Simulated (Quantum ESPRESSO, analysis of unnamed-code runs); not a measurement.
# GaN (P6_3mc):H_N (+1), modes by finite differences (Quantum ESPRESSO)

Aim: the highest vibrational modes at H_N in GaN (P6_3mc), charge +1, from forces under small displacements. Model: a cell of 72 host atoms with 1 N taken out and 1 H put in.

Main program and level: Quantum ESPRESSO 7.5; Quantum ESPRESSO plane-wave DFT, PBE, GBRV 1.5 PBE potentials; relaxation and finite-displacement force constants of a defect supercell.

### Step 1. Set-up

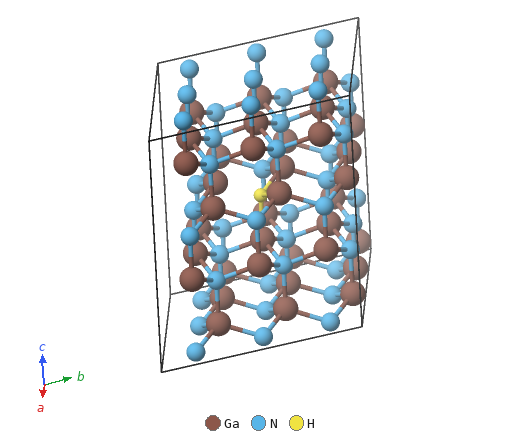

Start, viewed slightly off an axis; gallium brown, nitrogen blue, hydrogen yellow. Some periodic images of atoms are drawn too.

The cell holds 72 atoms: 36 Ga, 35 N and 1 H. Its edges and angles: a = 9.647 Å, b = 9.647 Å, c = 10.475 Å, α = 90.0°, β = 90.0°, γ = 120.0°. It derives from GaN. Nearest the centre at fractional (0.556, 0.444, 0.438): H35 at 0.04 Å, Ga58 at 1.97 Å, Ga26 at 1.97 Å, Ga34 at 1.98 Å, Ga33 at 2.00 Å, N27 at 3.19 Å, N3 at 3.20 Å, N59 at 3.20 Å. The cell carries charge +1.

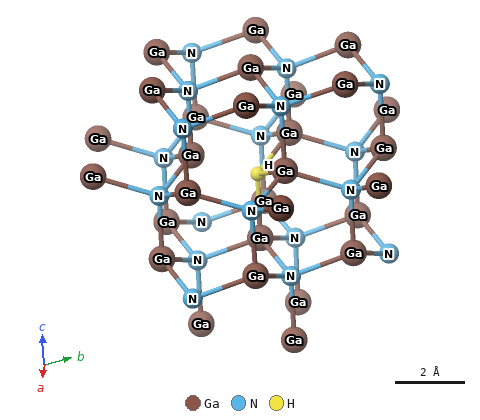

The atoms within 5 Å of the centre.

The host's cell was relaxed beforehand at this level; the supercell's shortest repeat is 9.6 Å, and it is sampled at the zone centre.

### Step 2. Relaxation

Harmonic modes want a structure without forces; the start is slightly displaced and has no symmetry.

File pw.in:

```
&CONTROL
  calculation = 'relax'
  prefix = 'pwscf'
  outdir = './tmp'
  pseudo_dir = './pseudo'
  tprnfor = .true.
  disk_io = 'low'
  nstep = 90
  forc_conv_thr = 0.00047
  etot_conv_thr = 0.0001
/
&SYSTEM
  ibrav = 0
  A = 9.64702694
  nat = 72
  ntyp = 3
  ecutwfc = 45
  ecutrho = 360
  nbnd = 438
  occupations = 'smearing'
  smearing = 'fd'
  degauss = 0.00073499
  nspin = 2
  starting_magnetization(1) = 0.0263
  starting_magnetization(2) = 0.1
  starting_magnetization(3) = 0.5
  tot_magnetization = 1
  tot_charge = 1
  nosym = .true.
/
&ELECTRONS
  conv_thr = 7d-08
  electron_maxstep = 100
  mixing_beta = 0.3
/
&IONS
  ion_dynamics = 'bfgs'
/
ATOMIC_SPECIES
Ga    69.7230 ga_pbe_v1.4.uspp.F.UPF
N     14.0070 n_pbe_v1.2.uspp.F.UPF
H      1.0080 h_pbe_v1.4.uspp.F.UPF
CELL_PARAMETERS alat
   0.9999999998    0.0000000000    0.0000000000
  -0.4999999999    0.8660253921    0.0000000000
   0.0000000000    0.0000000000    1.0858481007
ATOMIC_POSITIONS alat
Ga     0.1666685810    0.0966895570    0.2705579901
Ga    -0.0013847679    0.1917431281    0.5409043731
N      0.1667601846    0.0983089208    0.4747710031
N     -0.0009647677    0.1932117353    0.2046292192
[... 3 atom lines left out ...]
N     -0.0003655409    0.1904793569    0.7474201363
Ga     0.0002437313    0.3846095175    0.2670709751
[... 1 atom line left out ...]
N     -0.0023791807    0.3841573228    0.4740148439
[... 1 atom line left out ...]
Ga    -0.0000505658    0.3862752963    0.8130008623
[... 11 atom lines left out ...]
Ga     0.4992798265    0.0960737728    0.2729387539
Ga     0.3344052741    0.1919413095    0.5418731752
N      0.4996109769    0.0985939529    0.4748707980
N      0.3328611441    0.1929983229    0.2038865177
[... 3 atom lines left out ...]
N      0.3349692652    0.1924416924    0.7479054433
Ga     0.3313261467    0.3854392203    0.2683592822
Ga     0.1635019662    0.4806517928    0.5410469853
H      0.3335884179    0.3883905077    0.4742430944
N      0.1656965056    0.4814445980    0.2048408797
Ga     0.3330590441    0.3845799757    0.8150005406
[... 2 atom lines left out ...]
N      0.1653326429    0.4826366690    0.7472980493
Ga     0.1668055295    0.6726563240    0.2707998180
[... 1 atom line left out ...]
N      0.1633569952    0.6748916814    0.4728213507
[... 1 atom line left out ...]
Ga     0.1668702821    0.6711857052    0.8158505732
[... 4 atom lines left out ...]
Ga     0.6664270767    0.1939519834    0.5424669858
[... 1 atom line left out ...]
N      0.6666790403    0.1918665920    0.2036079584
[... 3 atom lines left out ...]
N      0.6656838970    0.1897119085    0.7481410771
Ga     0.6666302156    0.3850112570    0.2698144860
Ga     0.5007071345    0.4802866744    0.5422240698
N      0.6649434521    0.3830092756    0.4776129228
N      0.4992115097    0.4815787477    0.2040217614
[... 3 atom lines left out ...]
N      0.4991237106    0.4789764189    0.7484747601
Ga     0.5015027140    0.6733565189    0.2718268085
Ga     0.3345483843    0.7710927443    0.5438789113
N      0.4992915693    0.6759309100    0.4735980202
N      0.3346732103    0.7705683562    0.2054326773
[... 3 atom lines left out ...]
N      0.3300525585    0.7702035292    0.7470673668
K_POINTS gamma
```

Run with:

```
$ OMP_NUM_THREADS=1 mpirun -n 4 pw.x -in pw.in > pw.out
```

Output:

```text
[shortened: banners, details of potentials and solvers, and blank lines are left out]
     gamma-point specific algorithms are used
     one sub-group per band group will be used
     scalapack distributed-memory algorithm (size of sub-group:  2*  2 procs)
     bravais-lattice index     =            0
     lattice parameter (alat)  =      18.2302  a.u.
     unit-cell volume          =    5697.4009 (a.u.)^3
     number of atoms/cell      =           72
     number of atomic types    =            3
     number of electrons       =       859.00 (up: 430.00, down: 429.00)
     number of Kohn-Sham states=          438
     kinetic-energy cutoff     =      45.0000  Ry
     charge density cutoff     =     360.0000  Ry
     scf convergence threshold =      7.0E-08
     mixing beta               =       0.3000
     number of iterations used =            8  plain     mixing
     energy convergence thresh.=      1.0E-04
     force convergence thresh. =      4.7E-04
     Exchange-correlation=  SLA  PW   PBX  PBC
                           (   1   4   3   4   0   0   0)
     nstep                     =           90
     crystal axes: (cart. coord. in units of alat)
               a(1) = (   1.000000   0.000000   0.000000 )
               a(2) = (  -0.500000   0.866025   0.000000 )
               a(3) = (   0.000000   0.000000   1.085848 )
     PseudoPot. # 1 for Ga read from file:
     ga_pbe_v1.4.uspp.F.UPF
     Pseudo is Ultrasoft + core correction, Zval = 19.0
[...]
PseudoPot. # 2 for N  read from file:
     n_pbe_v1.2.uspp.F.UPF
     Pseudo is Ultrasoft + core correction, Zval =  5.0
     PseudoPot. # 3 for H  read from file:
     h_pbe_v1.4.uspp.F.UPF
     Pseudo is Ultrasoft, Zval =  1.0
     atomic species   valence    mass     pseudopotential
     Ga               19.00    69.72300     Ga( 1.00)
     N                 5.00    14.00700     N ( 1.00)
     H                 1.00     1.00800     H ( 1.00)
     Starting magnetic structure
     atomic species   magnetization
     Ga              0.026
     N               0.100
     H               0.500
     No symmetry found
     site n.     atom                  positions (alat units)
         1        Ga     tau(   1) = (   0.1666686   0.0966896   0.2705580  )
         2        Ga     tau(   2) = (  -0.0013848   0.1917431   0.5409044  )
         3        N      tau(   3) = (   0.1667602   0.0983089   0.4747710  )
         4        N      tau(   4) = (  -0.0009648   0.1932117   0.2046292  )
[...]
number of k points=     1  Fermi-Dirac smearing, width (Ry)=  0.0007
                       cart. coord. in units 2pi/alat
        k(    1) = (   0.0000000   0.0000000   0.0000000), wk =   1.0000000
     Dense  grid:   328542 G-vectors     FFT dimensions: ( 120, 120, 120)
     Smooth grid:   116173 G-vectors     FFT dimensions: (  80,  80,  90)
     Generating pointlists ...
     new r_m :   0.0824 (alat units)  1.5031 (a.u.) for type    1
     new r_m :   0.0824 (alat units)  1.5031 (a.u.) for type    2
     new r_m :   0.0835 (alat units)  1.5226 (a.u.) for type    3
     starting charge     823.9996, renormalised to     859.0000
     Self-consistent Calculation
     iteration #  1     ecut=    45.00 Ry     beta= 0.30
     total energy              =  -15624.20025113 Ry
     estimated scf accuracy    <     171.79533257 Ry
     total magnetization       =     1.00 Bohr mag/cell
     absolute magnetization    =     6.07 Bohr mag/cell
     iteration #  2     ecut=    45.00 Ry     beta= 0.30
     total energy              =  -15660.73683009 Ry
     estimated scf accuracy    <       2.21678439 Ry
     total magnetization       =     1.00 Bohr mag/cell
[...]
[... 182 further cycles ...]
[...]
iteration #  7     ecut=    45.00 Ry     beta= 0.30
     total energy              =  -15661.11216290 Ry
     estimated scf accuracy    <          2.0E-09 Ry
     total magnetization       =     1.00 Bohr mag/cell
     absolute magnetization    =     1.06 Bohr mag/cell
     iteration #  8     ecut=    45.00 Ry     beta= 0.30
     Magnetic moment per site  (integrated on atomic sphere of radius R)
     atom   1 (R=0.081)  charge= 15.8745  magn=  0.0031
     atom   2 (R=0.081)  charge= 15.8744  magn=  0.0034
     atom   3 (R=0.081)  charge=  4.0586  magn=  0.0095
     atom   4 (R=0.081)  charge=  4.0767  magn=  0.0110
[...]
End of self-consistent calculation
 ------ SPIN UP ------------
          k = 0.0000 0.0000 0.0000 ( 14569 PWs)   bands (ev):
   -83.2015 -83.1244 -83.1149 -83.1093 -82.9818 -82.9817 -82.9597 -82.9579
   -82.9537 -82.9519 -82.9493 -82.9476 -82.4720 -82.4696 -82.4684 -82.4545
   -82.4523 -82.4517 -82.4427 -82.4401 -82.4396 -82.4170 -82.4148 -82.4146
   -82.3479 -82.3476 -82.3467 -82.3447 -82.3439 -82.3435 -82.3378 -82.3371
[...]
------ SPIN DOWN ----------
          k = 0.0000 0.0000 0.0000 ( 14569 PWs)   bands (ev):
   -83.1992 -83.1236 -83.1141 -83.1085 -82.9805 -82.9805 -82.9593 -82.9575
   -82.9533 -82.9515 -82.9490 -82.9472 -82.4715 -82.4691 -82.4679 -82.4542
   -82.4520 -82.4513 -82.4424 -82.4399 -82.4393 -82.4158 -82.4133 -82.4132
   -82.3470 -82.3467 -82.3458 -82.3442 -82.3434 -82.3429 -82.3369 -82.3362
[...]
the spin up/dw Fermi energies are    12.8087   12.0398 ev
!    total energy              =  -15661.11216290 Ry
     estimated scf accuracy    <          4.2E-10 Ry
     smearing contrib. (-TS)   =      -0.00000000 Ry
     internal energy E=F+TS    =  -15661.11216290 Ry
     The total energy is F=E-TS. E is the sum of the following terms:
     one-electron contribution =  -12351.21232220 Ry
     hartree contribution      =    6618.60373724 Ry
     xc contribution           =   -1940.58224382 Ry
     ewald contribution        =   -7987.92133412 Ry
     total magnetization       =     1.00 Bohr mag/cell
     absolute magnetization    =     1.06 Bohr mag/cell
     convergence has been achieved in   8 iterations
     Forces acting on atoms (cartesian axes, Ry/au):
     atom    1 type  1   force =     0.00032502   -0.00000997   -0.00008312
     atom    2 type  1   force =     0.00004749    0.00008201   -0.00011611
     atom    3 type  2   force =    -0.00006068    0.00039658   -0.00003676
     atom    4 type  2   force =    -0.00002972    0.00003888   -0.00016348
[...]
Total force =     0.002960     Total SCF correction =     0.000127
     Energy error            =      2.4E-05 Ry
     Gradient error          =      8.0E-04 Ry/Bohr
     number of scf cycles    =  21
     number of bfgs steps    =  20
     energy             old  =  -15661.1121387941 Ry
     energy             new  =  -15661.1121629005 Ry
     CASE: energy            _new < energy            _old
     new trust radius        =       0.0024762616 bohr
     new conv_thr            =       0.0000000007 Ry
ATOMIC_POSITIONS (alat)
Ga               0.1646723624        0.0956449445        0.2692719223
Ga              -0.0017683528        0.1916346615        0.5442657133
N                0.1660245698        0.0974114869        0.4744884235
N               -0.0004862489        0.1924074348        0.2038349655
[...]
Generating pointlists ...
     Self-consistent Calculation
     iteration #  1     ecut=    45.00 Ry     beta= 0.30
     total energy              =  -15661.11217392 Ry
     estimated scf accuracy    <       0.00000990 Ry
     total magnetization       =     1.00 Bohr mag/cell
     absolute magnetization    =     1.06 Bohr mag/cell
     iteration #  2     ecut=    45.00 Ry     beta= 0.30
     total energy              =  -15661.11217458 Ry
     estimated scf accuracy    <       0.00000176 Ry
     total magnetization       =     1.00 Bohr mag/cell
[...]
iteration #  6     ecut=    45.00 Ry     beta= 0.30
     total energy              =  -15661.11217470 Ry
     estimated scf accuracy    <          2.6E-09 Ry
     total magnetization       =     1.00 Bohr mag/cell
     absolute magnetization    =     1.06 Bohr mag/cell
     iteration #  7     ecut=    45.00 Ry     beta= 0.30
     Magnetic moment per site  (integrated on atomic sphere of radius R)
     atom   1 (R=0.081)  charge= 15.8745  magn=  0.0031
     atom   2 (R=0.081)  charge= 15.8744  magn=  0.0034
     atom   3 (R=0.081)  charge=  4.0586  magn=  0.0095
     atom   4 (R=0.081)  charge=  4.0767  magn=  0.0110
[...]
End of self-consistent calculation
 ------ SPIN UP ------------
          k = 0.0000 0.0000 0.0000 ( 14569 PWs)   bands (ev):
   -83.2023 -83.1249 -83.1153 -83.1107 -82.9827 -82.9826 -82.9603 -82.9585
   -82.9539 -82.9520 -82.9507 -82.9489 -82.4721 -82.4702 -82.4696 -82.4547
   -82.4530 -82.4529 -82.4427 -82.4409 -82.4407 -82.4171 -82.4149 -82.4147
   -82.3480 -82.3471 -82.3470 -82.3452 -82.3442 -82.3435 -82.3378 -82.3369
[...]
------ SPIN DOWN ----------
          k = 0.0000 0.0000 0.0000 ( 14569 PWs)   bands (ev):
   -83.2000 -83.1240 -83.1144 -83.1099 -82.9815 -82.9814 -82.9599 -82.9581
   -82.9535 -82.9516 -82.9503 -82.9485 -82.4716 -82.4697 -82.4691 -82.4544
   -82.4527 -82.4525 -82.4424 -82.4406 -82.4404 -82.4158 -82.4134 -82.4133
   -82.3471 -82.3462 -82.3461 -82.3446 -82.3437 -82.3430 -82.3370 -82.3360
[...]
the spin up/dw Fermi energies are    12.8072   12.0383 ev
!    total energy              =  -15661.11217471 Ry
     estimated scf accuracy    <          6.7E-10 Ry
     smearing contrib. (-TS)   =      -0.00000000 Ry
     internal energy E=F+TS    =  -15661.11217471 Ry
     The total energy is F=E-TS. E is the sum of the following terms:
     one-electron contribution =  -12351.13422412 Ry
     hartree contribution      =    6618.56494875 Ry
     xc contribution           =   -1940.58183663 Ry
     ewald contribution        =   -7987.96106271 Ry
     total magnetization       =     1.00 Bohr mag/cell
     absolute magnetization    =     1.06 Bohr mag/cell
     convergence has been achieved in   7 iterations
     Forces acting on atoms (cartesian axes, Ry/au):
     atom    1 type  1   force =     0.00010226   -0.00010295   -0.00013047
     atom    2 type  1   force =    -0.00014546    0.00000861   -0.00011711
     atom    3 type  2   force =    -0.00009481    0.00030979   -0.00001234
     atom    4 type  2   force =     0.00016373    0.00016044   -0.00002865
[...]
Total force =     0.001919     Total SCF correction =     0.000157
     Energy error            =      1.2E-05 Ry
     Gradient error          =      4.3E-04 Ry/Bohr
     bfgs converged in  22 scf cycles and  21 bfgs steps
     (criteria: energy <  1.0E-04 Ry, force <  4.7E-04 Ry/Bohr)
     End of BFGS Geometry Optimization
     Final energy             =  -15661.1121747057 Ry
Begin final coordinates
ATOMIC_POSITIONS (alat)
Ga               0.1646723624        0.0956449445        0.2692719223
Ga              -0.0017683528        0.1916346615        0.5442657133
N                0.1660245698        0.0974114869        0.4744884235
N               -0.0004862489        0.1924074348        0.2038349655
[...]
End final coordinates
   JOB DONE.
```

Elapsed: 63 min, on 4 MPI ranks of Arm Neoverse V1, shared host; peak memory 2.5 GiB.

(Continued in part 2 of 2.)

[Logs are printed without paths, hosts, clocks, repeated set-up lines and the standing remarks that a program may print on its own settings, such as how far it seeks lower states.]

[Hosts, paths, dates, database ids (printed as entryN), source tags and the programs' standing remarks are cut or masked in the printed files.]
